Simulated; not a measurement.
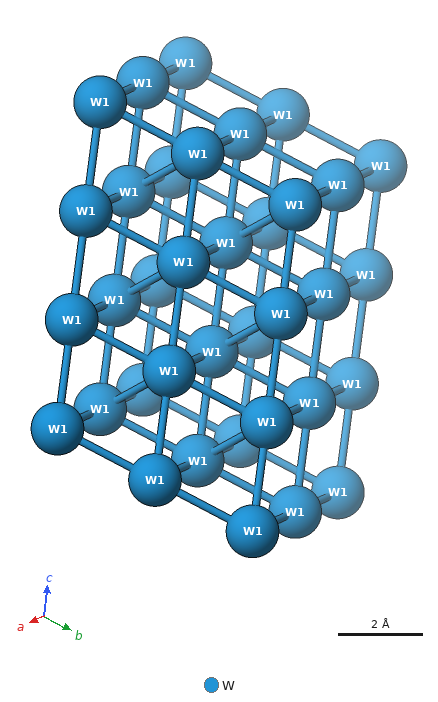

Figure 1. The input geometry (ball-and-stick view of the cell of the calculation, repeated 2 × 2 × 3, seen slightly off an axis; atoms are numbered from 1 in the order of the input). Near neighbours in the crystal (not all of them lie inside the picture): W has 8 W at 2.64 Å.

# Run report: W, single-point calculation

W (Im-3m, 1 atom in the cell), computed with DFT PBE, scalar-relativistic, plane waves, PAW, PAW set soft_1, no spin polarisation.

The structure derives from an entry of the Crystallography Open Database. Figures and captions count atoms from 1; the log counts them from 0 in places.

**Input**
```yaml
crystal:
  lattice:
    - [-1.5254544914, 1.5254544914, 1.5254544914]
    - [1.5254544914, -1.5254544914, 1.5254544914]
    - [1.5254544914, 1.5254544914, -1.5254544914]
  atoms:
    - { symbol: W, position: [0.0, 0.0, 0.0] }
basis:
  ecutwfc: 420
kpoints:
  mp_grid: { grid: [22, 22, 22] }
hamiltonian:
  xc: pbe
  pseudopotentials: { kind: paw, paw: { folder: soft_1 } }
scf:
  occupations: { method: gaussian, width: 0.15 }
output:
  forces: true
  stress: true
  eigenvalues: true
  write_density: true
  write_potential: true
  elf: true
  volumetric_format: npy
```

Run as:
```bash
dft run input.yaml --threads 1 --pin off --max-ram 2048MiB --backend cpu --events-out ev --progress --plain --runs-dir out
```

**Output**
```
Engine: dft, aarch64-unknown-linux-gnu
Pseudopotentials: kind: paw
Pseudopotential: W, paw, valence charge 14, recommended cutoff 420 eV (normal), [file]
Functional definition: PBE
  parameter kappa = 0.804
  parameter beta = 0.06672455060314922
  exchange = pbe_x(kappa = kappa, mu = beta*pi^2/3)
  correlation = pbe_c(beta = beta)
Crystal: 1 atoms, lattice volume = 14.199 Å³
Basis set: ecut = 420 eV, 249 PW (Γ), exchange–correlation on 36×36×36 points (8 copies of the dense FFT grid, shifted against one another)
Bands: 11, of which v1, the nominal top of the filled ones, is band 7 counted from 1 (6 counted from 0)
Symmetry: 48 space group operations
Space group: Im-3m (ITA 229), of the structure as read, at distance tolerance 2.4e-5 Å
k-points: 328 of 10648
Non-local potential: W, projectors of the file, l = 0: 3, l = 1: 2, l = 2: 2, l = 3: 1
PAW form: soft (Blöchl's): semilocal exchange-correlation on the pseudo side does not see the compensation charge
PAW one-centre angular grid: W, 590 points (default); XC on 64 Gauss nodes
Initial density: superposition of atomic densities (chi_scale 0.1, normalization cell)
Initial wavefunctions: pseudopotential atomic-orbital guess
Functional: x = pbe(κ = 0.804, μ = 0.2195149727645171), c = pbe(β = 0.06672455060314922)
SCF iter   1: F=—  HF=-10385.798901 eV  |F-HF|=—  |Δ(HF+E_count)|=         —  Δρ=6.20e-2  dr2=4.20e-1  ethr=3.10e-3  ⟨swp⟩=5.0  Hψ=18892  notcnv=0
preconditioner: auto → none  [metal: Δε(μ)=0.025 eV  Ē_g=10.300 eV  σ=0.150 eV  W_gap=0.09  n_scr=0 (ndim 8)  ℏωp=24.1 eV  f_vac=0.000  D(μ)=0.56/eV (n_scr^D=0)]
SCF iter   2: F=—  HF=-10385.652965 eV  |F-HF|=—  |Δ(HF+E_count)|=   1.46e-1  Δρ=2.39e-2  dr2=3.31e-2  ethr=3.00e-3  ⟨swp⟩=2.6  Hψ=8290  notcnv=0  defer=24
SCF iter   3: F=—  HF=-10385.647186 eV  |F-HF|=—  |Δ(HF+E_count)|=   5.78e-3  Δρ=6.67e-3  dr2=1.84e-3  ethr=2.37e-4  ⟨swp⟩=2.0  Hψ=5189  notcnv=0  defer=24
SCF iter   4: F=—  HF=-10385.647081 eV  |F-HF|=—  |Δ(HF+E_count)|=   1.05e-4  Δρ=1.65e-4  dr2=8.59e-7  ethr=1.31e-5  ⟨swp⟩=1.0  Hψ=3584  notcnv=0  defer=24
SCF iter   5: F=—  HF=-10385.647081 eV  |F-HF|=—  |Δ(HF+E_count)|=   1.60e-7  Δρ=3.33e-5  dr2=3.77e-8  ethr=7.14e-10  ⟨swp⟩=9.2  Hψ=24606  notcnv=0
SCF iter   6: F=-10385.647081 eV  HF=-10385.647081 eV  |F-HF|=1.44e-10  |Δ(HF+E_count)|=   1.21e-9  Δρ=2.20e-6  dr2=2.37e-10  ethr=2.69e-10  ⟨swp⟩=4.4  Hψ=16632  notcnv=0
SCF 1 converged in 6 iterations: F = -10385.647081 eV  dr2 = 2.37e-10
  greatest PAW one-centre occupation: 0.999 electrons in one spin orbital (limit 2), on the W atom at site 0 (counted from 0), in its partial waves of l = 0
```

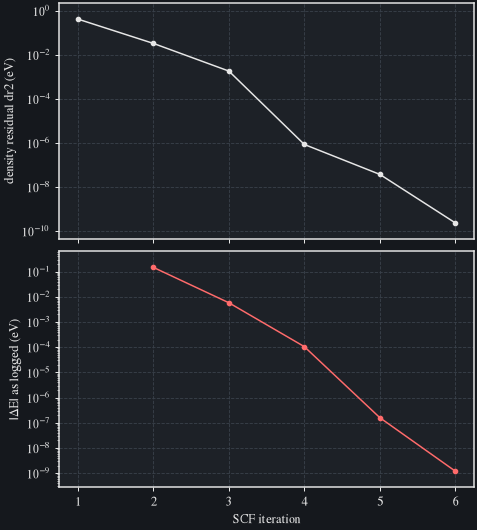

Figure 2. Convergence of the self-consistent field: density residual dr2 and size of the energy change against the SCF iteration. The residual falls at every step.

```
SCF converged after 6 iterations
Free energy (F): -10385.647081 eV
Harris-Foulkes:  -10385.647081 eV  (|F-HF|=1.44e-10)
Internal energy: -10385.640722 eV  (E = F + TS)
E sigma→0 (E₀):  -10385.643901 eV
Entropy (-TS):   -0.006359 eV (-6.359 meV/atom)
Fermi energy:    25.391520 eV
--- Per-component energies (eV) ---
  E_band       = -44.464314
  E_kinetic    = 428.512245
  E_local      = -464.290632  (includes V_loc(G=0)·N_el)
  E_nonlocal   = -25.183901
  E_hartree    = 207.166211
  E_xc         = -269.975303
  E_vxc        = -234.321561  (∫ρ·V_xc dr)
  E_paw        = -8578.581058  (= ΣΔE_a)
  E_vpaw       = -163.513271  (= ΣTr[D̂ρ^β])
  E_aug_tail   = 0.000151  (compensation charges beyond the density's cutoff)
  E_ewald      = -1683.288435
  E_smearing   = -0.006359  (= −TS)
  E_closure    = 0.000000  (closes the sum)
  Σ components = -10385.647081   (vs F -10385.647081, Δ=0.00e0)
--- Forces (eV/Å), atoms counted from 1 ---
  atom   1  W      0.00000000    -0.00000000    -0.00000000
  max |Σ_I F_I| component: 2.96e-31 eV/Å
--- Stress (GPa, compression-positive) ---
       50.466386      -0.000000      -0.000000
       -0.000000      50.466386       0.000000
        0.000000      -0.000000      50.466386
  P = ⅓ Tr σ = 50.4664 GPa (504.664 kbar)
--- Band table (eV; the first three rows and the last of 328) ---
  k-point 0: bands = ["-48.6595", "-12.0239", "-12.0239", "-12.0239", "15.1187", "23.9059", "23.9059", "23.9059", "27.8617", "27.8617", "40.0971"]
  k-point 1: bands = ["-48.6551", "-12.0655", "-12.0365", "-12.0243", "15.2349", "23.8328", "23.8908", "24.0187", "27.7349", "27.8611", "40.2004"]
  k-point 2: bands = ["-48.6424", "-12.1857", "-12.0729", "-12.0252", "15.5732", "23.6263", "23.8305", "24.3548", "27.4365", "27.8642", "40.4863"]
  k-point 327: bands = ["-48.2829", "-13.2940", "-13.2940", "-13.2940", "18.5589", "18.5589", "31.3612", "31.3612", "31.3612", "34.5661", "34.5661"]
```

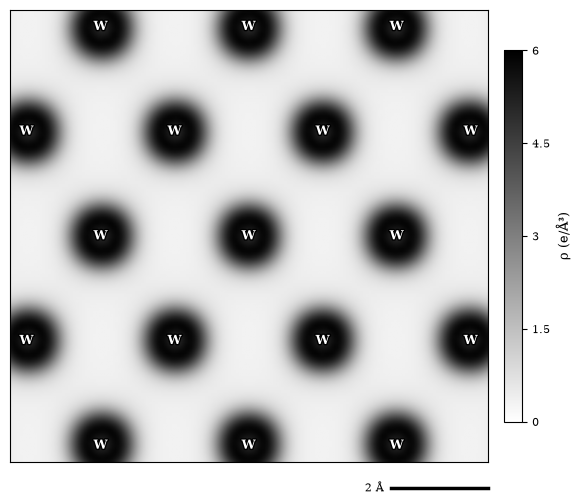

Figure 3. Valence pseudo-density on the (11̄0) plane of the conventional cell. Atoms in the plane: W. W–W (2.64 Å): ρ at the midpoint is about 0.48 e/Å³. Away from the nuclei the density in this plane falls to 0.31 e/Å³ at its lowest. In a PAW calculation such maps are meaningful between the atoms, not at the nuclei.

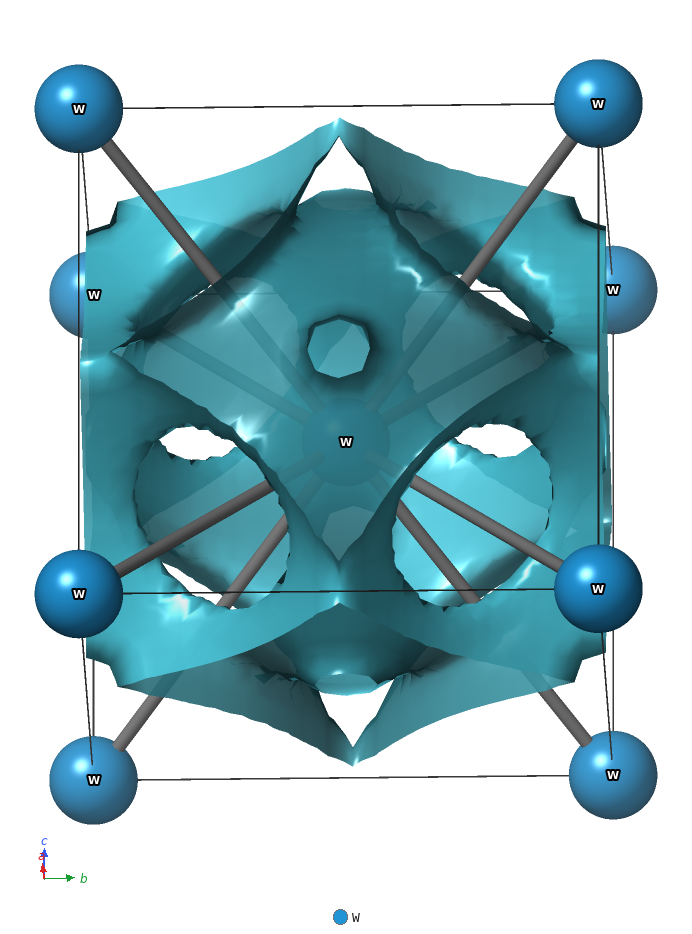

Figure 4. Isosurface of the electron localisation function at 0.4 (cyan), seen at an oblique angle. Core shells and regions of very low density are left out. Sticks mark near contacts. The outline is the cell set on symmetry axes. Along the contacts the grid gives the following. W–W (2.64 Å): the ELF is about 0.35 at the midpoint, as expected for metallic bonding.

**Summary**

- outcome: converged
- space group (tolerance 0.01 Å): Im-3m (229)
- electrons treated: 14
- free energy: −10385.6471 eV
- Fermi energy: 25.392 eV
- gap on the k-point mesh: none (metallic)
- pressure: 50.47 GPa
- largest force (length of the vector): under 0.001 eV/Å
- hardware: 1 thread of Arm Neoverse V2, 24 GiB of memory available, shared host
- wall time: 3.4 s
- peak memory: 0.32 GiB

**Notes**

Spin–orbit coupling is left out, which matters for W. The cell is under a pressure of 50 GPa at this level, so it is not at its equilibrium volume.
